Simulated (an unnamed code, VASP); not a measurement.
# B2Ru: VASP beside the unnamed code

One calculation is typed for both programs; each brings its own data sets and cutoff. How far apart do they land?

Method: plane waves, with VASP 6.6.1 beside it; relaxation of cell and atoms at PBEsol, in the unnamed code.

## (1) Set-up

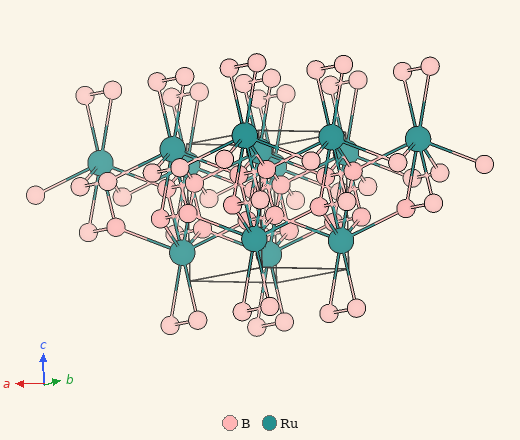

The starting structure, seen from a free direction (boron pink, ruthenium teal). 2×2×1 cells are drawn. Some periodic images of atoms are drawn too.

## (2) the unnamed code: relaxation of cell and atoms, PBEsol

The unnamed code runs on its default PAW (the set named soft_2) files.

The relaxed volume is the usual yardstick between codes: its relative difference is about their pressure difference at one cell divided by the bulk modulus.

Contents of input.yaml:

```yaml
crystal:
  lattice:
    - [2.865, 0.0, 0.0]
    - [0.0, 4.645, 0.0]
    - [0.0, 0.0, 4.045]
  atoms:
    - { symbol: B, position: [0.0, 0.809, 0.361] }
    - { symbol: B, position: [0.0, 0.191, 0.361] }
    - { symbol: B, position: [0.5, 0.309, 0.639] }
    - { symbol: B, position: [0.5, 0.691, 0.639] }
    - { symbol: Ru, position: [0.0, 0.0, 0.8492] }
    - { symbol: Ru, position: [0.5, 0.5, 0.1508] }
hamiltonian:
  xc: pbesol
  pseudopotentials: { kind: paw }
kpoints:
  mp_grid: { grid: [7, 4, 5] }
scf:
  occupations: { method: fermi_dirac, width: 0.05 }
relax:
  f_tol: 0.01
  max_steps: 60
  cell: { stress_tol: 0.05 }
output:
  forces: true
  stress: true
```

Command:

```console
$ dft run input.yaml --threads 4 --pin off --max-ram 9216MiB --backend cpu --events-out ev --progress --plain --runs-dir out
```

Numbers of over 12 decimals in the logs are rounded to 6 here.

The log of the run:

```text
Engine: dft, aarch64-unknown-linux-gnu
Pseudopotentials: kind: paw
Pseudopotential: B, paw, valence charge 3, recommended cutoff 420 eV (normal), B.paw
Pseudopotential: Ru, paw, valence charge 16, recommended cutoff 420 eV (normal), Ru.paw
Functional definition: PBEsol
  exchange = pbesol_x
  correlation = pbesol_c
Crystal: 6 atoms, lattice volume = 53.831 Å³
Basis set: ecut = 420 eV, 1051 PW (Γ), exchange–correlation on 40×64×60 points (8 copies of the dense FFT grid, shifted against one another)
Bands: 28, of which v1, the nominal top of the filled ones, is band 22 counted from 1 (21 counted from 0)
Symmetry: 8 space group operations
Space group: Pmmn (ITA 59), of the structure as read, at distance tolerance 3.8e-5 Å
k-points: 36 of 140
Non-local potential: B, projectors of the file, l = 0: 2, l = 1: 2, l = 2: 1
Non-local potential: Ru, projectors of the file, l = 0: 3, l = 1: 2, l = 2: 2, l = 3: 1
PAW form: soft (Blöchl's): semilocal exchange-correlation on the pseudo side does not see the compensation charge
PAW frozen core: B, regenerated for the run's functional, and the local potential with it (the file was generated under x = pbe(κ = 0.804, μ = 0.219515), c = pbe(β = 0.066725))
PAW frozen core: Ru, regenerated for the run's functional, and the local potential with it (the file was generated under x = pbe(κ = 0.804, μ = 0.219515), c = pbe(β = 0.066725))
PAW one-centre angular grid: B, 110 points (default); XC on 64 Gauss nodes
PAW one-centre angular grid: Ru, 590 points (default); XC on 64 Gauss nodes
Initial density: superposition of atomic densities (neutral atoms: chi_scale 0, normalization atom), corrected by the library's trained network
Initial wavefunctions: pseudopotential atomic-orbital guess
Functional: x = pbesol(κ = 0.804, μ = 0.123457), c = pbesol(β = 0.046)
SCF iter   1: F=—  HF=-12245.566221 eV  |F-HF|=—  |Δ(HF+E_count)|=         —  Δρ=7.32e-3  dr2=1.80e-2  ethr=1.77e-3  ⟨swp⟩=6.2  Hψ=4251  notcnv=0  defer=1
preconditioner: auto → Kerker (q_TF=auto, 2.638 Å⁻¹)  [metal: Δε(μ)=0.042 eV  Ē_g=8.333 eV  σ=0.050 eV  W_gap=0.20  n_scr=14 (ndim 8)  ℏωp=26.8 eV  f_vac=0.000  D(μ)=1.05/eV (n_scr^D=4)]
SCF iter   2: F=—  HF=-12245.563318 eV  |F-HF|=—  |Δ(HF+E_count)|=   2.90e-3  Δρ=4.00e-3  dr2=6.76e-3  ethr=4.10e-5  ⟨swp⟩=1.7  Hψ=1450  notcnv=0  defer=1
SCF iter   3: F=—  HF=-12245.561517 eV  |F-HF|=—  |Δ(HF+E_count)|=   1.80e-3  Δρ=5.13e-4  dr2=1.87e-4  ethr=1.54e-5  ⟨swp⟩=2.3  Hψ=1529  notcnv=0  defer=1
SCF iter   4: F=—  HF=-12245.561472 eV  |F-HF|=—  |Δ(HF+E_count)|=   4.46e-5  Δρ=1.20e-4  dr2=4.81e-6  ethr=4.24e-7  ⟨swp⟩=2.1  Hψ=1608  notcnv=0  defer=1
SCF iter   5: F=—  HF=-12245.561547 eV  |F-HF|=—  |Δ(HF+E_count)|=   7.53e-5  Δρ=3.50e-5  dr2=6.55e-7  ethr=1.09e-8  ⟨swp⟩=2.1  Hψ=1551  notcnv=0  defer=1
SCF iter   6: F=-12245.561547 eV  HF=-12245.561547 eV  |F-HF|=2.28e-8  |Δ(HF+E_count)|=   7.78e-8  Δρ=1.08e-5  dr2=6.64e-8  ethr=2.27e-10  ⟨swp⟩=4.2  Hψ=3546  notcnv=0
SCF 1 converged in 6 iterations: F = -12245.561547 eV  dr2 = 6.64e-8
  greatest PAW one-centre occupation: 0.998 electrons in one spin orbital (limit 2), on the Ru atom at site 5 (counted from 0), in its partial waves of l = 0
relax step   1: F+E_penalty+E_count = -12245.56154706 eV  Δ(F+E_penalty+E_count) = +0.000e0 eV  max|allowed force component| = 4.632e-1 eV/Å  Δτ_max = 0.0000 Å  P = -4.700 GPa  Ω = 53.831 Å³  (6 SCF iters, dr2 threshold 1.00e-7 eV, accepted)
[...]
relax step   2: F+E_penalty+E_count = -12245.58897626 eV  Δ(F+E_penalty+E_count) = -2.743e-2 eV  max|allowed force component| = 2.718e-1 eV/Å  Δτ_max = 0.0055 Å  P = -0.192 GPa  Ω = 53.019 Å³  energy of the carried Pulay correction = +9.254e-4 eV  (6 SCF iters, dr2 threshold 6.00e-7 eV, accepted)
[...]
relax step   3: F+E_penalty+E_count = -12245.59666640 eV  Δ(F+E_penalty+E_count) = -7.690e-3 eV  max|allowed force component| = 1.175e-1 eV/Å  Δτ_max = 0.0092 Å  P = +0.508 GPa  Ω = 52.935 Å³  energy of the carried Pulay correction = +1.022e-3 eV  (6 SCF iters, dr2 threshold 6.00e-7 eV, accepted)
[...]
relax step   4: F+E_penalty+E_count = -12245.59867283 eV  Δ(F+E_penalty+E_count) = -2.006e-3 eV  max|allowed force component| = 7.629e-2 eV/Å  Δτ_max = 0.0104 Å  P = -0.129 GPa  Ω = 53.036 Å³  energy of the carried Pulay correction = +9.054e-4 eV  (6 SCF iters, dr2 threshold 6.00e-7 eV, accepted)
[...]
relax step   5: F+E_penalty+E_count = -12245.59911351 eV  Δ(F+E_penalty+E_count) = -4.407e-4 eV  max|allowed force component| = 5.397e-3 eV/Å  Δτ_max = 0.0029 Å  P = +0.056 GPa  Ω = 53.028 Å³  energy of the carried Pulay correction = +9.150e-4 eV  (6 SCF iters, dr2 threshold 6.00e-7 eV, accepted)
[...]
relax step   6: F+E_penalty+E_count = -12245.59913460 eV  Δ(F+E_penalty+E_count) = -2.108e-5 eV  max|allowed force component| = 1.531e-3 eV/Å  Δτ_max = 0.0004 Å  P = -0.014 GPa  Ω = 53.035 Å³  energy of the carried Pulay correction = +9.070e-4 eV  (6 SCF iters, dr2 threshold 1.27e-7 eV, accepted)
[...]
relax step   7: F+E_penalty+E_count = -12245.59827104 eV  Δ(F+E_penalty+E_count) = +8.636e-4 eV  max|allowed force component| = 1.325e-3 eV/Å  Δτ_max = 0.0000 Å  P = -0.024 GPa  Ω = 53.035 Å³  stress off target by 4.41e-2 GPa  SCF on the basis re-selected at this cell (its energy is not comparable with the rows above)  (6 SCF iters)
basis re-selected at this cell: Δ(F+E_penalty+E_count) = +8.636e-4 eV, ΔP = -0.010 GPa vs the last step (what re-selecting the basis moved, of the pressure what is left beyond the Pulay correction that the steps carried, after the strain that the cell walked since its last selection, with what the two solves' SCF thresholds leave and, on support functions, any second-order correction that the steps lacked; it is no measure of the basis error at this ecutwfc). The dense FFT grid was sized anew with the basis: this SCF ran on 20×32×27 points, the steps before it on 20×32×30, so part of this shift can come from that change (see relax.cell in the input reference). [rest of the remark cut]
SCF converged after 6 iterations
Free energy (F): -12245.598271 eV
Harris-Foulkes:  -12245.598271 eV  (|F-HF|=3.64e-12)
Internal energy: -12245.591477 eV  (E = F + TS)
E sigma→0 (E₀):  -12245.594874 eV
Entropy (-TS):   -0.006794 eV (-1.132 meV/atom)
Fermi energy:    17.865302 eV
--- Per-component energies (eV) ---
  E_band       = -182.527280
  E_kinetic    = 1226.396769
  E_local      = -3378.581532  (includes V_loc(G=0)·N_el)
  E_nonlocal   = 734.352779
  E_hartree    = 1161.952022
  E_xc         = -509.836118
  E_vxc        = -633.731240  (∫ρ·V_xc dr)
  E_paw        = -7100.428351  (= ΣΔE_a)
  E_vpaw       = -454.867652  (= ΣTr[D̂ρ^β])
  E_aug_tail   = -0.000439  (compensation charges beyond the density's cutoff)
  E_ewald      = -4380.012043
  E_core_change = 0.565436  (= ΣΔE_core)
  E_smearing   = -0.006794  (= −TS)
  E_closure    = -0.000000  (closes the sum)
  Σ components = -12245.598271   (vs F -12245.598271, Δ=0.00e0)
--- Forces (eV/Å), atoms counted from 1 ---
  atom   1  B      0.00000000     0.00116442     0.00104983
  atom   2  B      0.00000000    -0.00116442     0.00104983
  atom   3  B     -0.00000000     0.00116442    -0.00104983
  atom   4  B     -0.00000000    -0.00116442    -0.00104983
  atom   5  Ru     0.00000000     0.00000000    -0.00132463
  atom   6  Ru    -0.00000000     0.00000000     0.00132463
  max |Σ_I F_I| component: 2.17e-19 eV/Å
--- Stress (GPa, compression-positive) ---
       -0.019622       0.000000       0.000000
        0.000000      -0.007918      -0.000000
        0.000000      -0.000000      -0.044124
  P = ⅓ Tr σ = -0.0239 GPa (-0.239 kbar)
--- Relaxed structure (6 steps of the walk, 6 accepted, 1 SCFs on fresh bases) ---
  F+E_penalty+E_count = -12245.59827104 eV   max|allowed force component| = 1.325e-3 eV/Å   (the final SCF, on the basis selected at the relaxed cell)
  cell:  # Å, volume = 53.0347 Å³
    - [2.844661, 0.0, 0.0]
    - [0.0, 4.630954, 0.0]
    - [0.0, 0.0, 4.025862]
  atoms:
    - { symbol: B, position: [0.0, 0.804190, 0.362403] }
    - { symbol: B, position: [0, 0.195810, 0.362403] }
    - { symbol: B, position: [0.5, 0.304190, 0.637597] }
    - { symbol: B, position: [0.5, 0.695810, 0.637597] }
    - { symbol: Ru, position: [0, 0, 0.848383] }
    - { symbol: Ru, position: [0.5, 0.5, 0.151617] }
```

Elapsed: 5 s, on 4 threads of Arm Neoverse V2, shared host; peak memory 0.37 GiB.

## (3) VASP: relaxation of cell and atoms, PBEsol

The same cell, functional, mesh and smearing now go to VASP, with its own data sets and cutoff.

Lines of VASP's logs that name or quote its potential files are left out.

Contents of INCAR:

```
SYSTEM = B2Ru
PREC = Accurate
ENCUT = 520
EDIFF = 1E-06
NELM = 100
ISMEAR = -1
SIGMA = 0.05
LREAL = .FALSE.
ALGO = Normal
GGA = PS
NBANDS = 26
LASPH = .TRUE.
LORBIT = 11
LWAVE = .FALSE.
LCHARG = .FALSE.
KPAR = 4
IBRION = 2
NSW = 60
ISIF = 3
EDIFFG = -0.01
```

Contents of POSCAR:

```
B2Ru
1.0
    2.8650000000      0.0000000000      0.0000000000
    0.0000000000      4.6450000000      0.0000000000
    0.0000000000      0.0000000000      4.0450000000
B Ru
4 2
Direct
    0.0000000000      0.8090000000      0.3610000000
    0.0000000000      0.1910000000      0.3610000000
    0.5000000000      0.3090000000      0.6390000000
    0.5000000000      0.6910000000      0.6390000000
    0.0000000000      0.0000000000      0.8492000000
    0.5000000000      0.5000000000      0.1508000000
```

Contents of KPOINTS:

```
Automatic mesh
0
Gamma
7 4 5
0 0 0
```

Potentials, in the order of the species: B and Ru_pv (PBE family, release 64).

Command:

```console
$ mpirun -np 4 vasp_std
```

The log of the run:

```text
[banner, memory and clock lines left out]
running    4 mpi-ranks, on    1 nodes
 distrk:  each k-point on    1 cores,    4 groups
 distr:  one band on    1 cores,    1 groups

 POSCAR found type information on POSCAR B Ru
 POSCAR found :  2 types and       6 ions
|                                                                             |
|               ----> ADVICE to this user running VASP <----                  |
|                                                                             |
|     You enforced a specific xc type in the INCAR file but a different       |
|     [... a line on the potential file left out ...]
|     I HOPE YOU KNOW WHAT YOU ARE DOING!                                     |
|                                                                             |

 LDA part: xc-table for (Slater+PW92), standard interpolation
 POSCAR, INCAR and KPOINTS ok, starting setup
 FFT: planning ... GRIDC
 FFT: planning ... GRID_SOFT
 FFT: planning ... GRID
 WAVECAR not read
 entering main loop
       N       E                     dE             d eps       ncg     rms          rms(c)
DAV:   1     0.340479493370E+03    0.34048E+03   -0.22339E+04  1872   0.158E+03
DAV:   2    -0.406963125305E+02   -0.38118E+03   -0.37306E+03  1938   0.445E+02
DAV:   3    -0.565039426498E+02   -0.15808E+02   -0.15570E+02  2266   0.833E+01
DAV:   4    -0.567392395507E+02   -0.23530E+00   -0.23466E+00  2248   0.954E+00
DAV:   5    -0.567424819710E+02   -0.32424E-02   -0.32411E-02  2316   0.113E+00    0.372E+01
DAV:   6    -0.521764647049E+02    0.45660E+01   -0.50982E+01  2058   0.539E+01    0.934E+00
DAV:   7    -0.504926745960E+02    0.16838E+01   -0.14108E+01  2014   0.288E+01    0.695E+00
DAV:   8    -0.503863584640E+02    0.10632E+00   -0.47575E-01  2106   0.514E+00    0.186E+00
DAV:   9    -0.503807383826E+02    0.56201E-02   -0.32060E-02  2160   0.112E+00    0.246E-01
DAV:  10    -0.503800034836E+02    0.73490E-03   -0.43574E-03  2172   0.505E-01    0.810E-02
DAV:  11    -0.503799885312E+02    0.14952E-04   -0.29467E-04  2080   0.131E-01    0.195E-02
DAV:  12    -0.503799896441E+02   -0.11130E-05   -0.15186E-05  2360   0.292E-02    0.110E-02
DAV:  13    -0.503799879590E+02    0.16851E-05   -0.57384E-06  1924   0.179E-02    0.136E-03
DAV:  14    -0.503799879531E+02    0.58844E-08   -0.29448E-07  1018   0.415E-03
   1 F= -.50379988E+02 E0= -.50375478E+02  d E =-.503800E+02
[... from here on, the cycles between the ionic steps are left out ...]
   2 F= -.50376160E+02 E0= -.50373105E+02  d E =0.382790E-02
   3 F= -.50410197E+02 E0= -.50406381E+02  d E =-.302093E-01
   4 F= -.50412939E+02 E0= -.50409788E+02  d E =-.274151E-02
   5 F= -.50414419E+02 E0= -.50411045E+02  d E =-.422135E-02
   6 F= -.50415240E+02 E0= -.50411871E+02  d E =-.821828E-03
   7 F= -.50415445E+02 E0= -.50412025E+02  d E =-.102587E-02
   8 F= -.50415470E+02 E0= -.50412066E+02  d E =-.105168E-02
 curvature:  -0.89 expect dE=-0.197E-03 dE for cont linesearch -0.716E-06
 trial: gam= 0.19949 g(F)=  0.246E-04 g(S)=  0.196E-03 ort =-0.347E-04 (trialstep = 0.986E+00)
 search vector abs. value=  0.266E-03
 bond charge predicted
       N       E                     dE             d eps       ncg     rms          rms(c)
DAV:   1    -0.504160729044E+02   -0.60261E-03   -0.23797E-02  1890   0.116E+00    0.179E-01
DAV:   2    -0.504156870325E+02    0.38587E-03   -0.17382E-03  1964   0.348E-01    0.822E-02
DAV:   3    -0.504155811571E+02    0.10588E-03   -0.31897E-04  2156   0.138E-01    0.392E-02
DAV:   4    -0.504155513929E+02    0.29764E-04   -0.12235E-04  2270   0.704E-02    0.127E-02
DAV:   5    -0.504155515758E+02   -0.18284E-06   -0.40871E-06  1748   0.153E-02
   9 F= -.50415552E+02 E0= -.50412144E+02  d E =-.812553E-04
 trial-energy change:   -0.000081  1 .order   -0.000084   -0.000211    0.000043
 step:   0.8186(harm=  0.8186)  dis= 0.00050  next Energy=   -50.415558 (dE=-0.875E-04)
 reached required accuracy - stopping structural energy minimisation
```

Hardware: 4 MPI ranks of Intel Xeon 6975P-C (Granite Rapids), shared host.

[end of part 1 of 2]

[Lines on the potential files, build, host, timing and source positions are cut from VASP's logs without a mark.]

[Logs are printed without paths, hosts, clocks, repeated set-up lines and the standing remarks that a program may print on its own settings, such as how far it seeks lower states.]

[Hosts, paths, dates, database ids (printed as entryN), source tags and the programs' standing remarks are cut or masked in the printed files.]
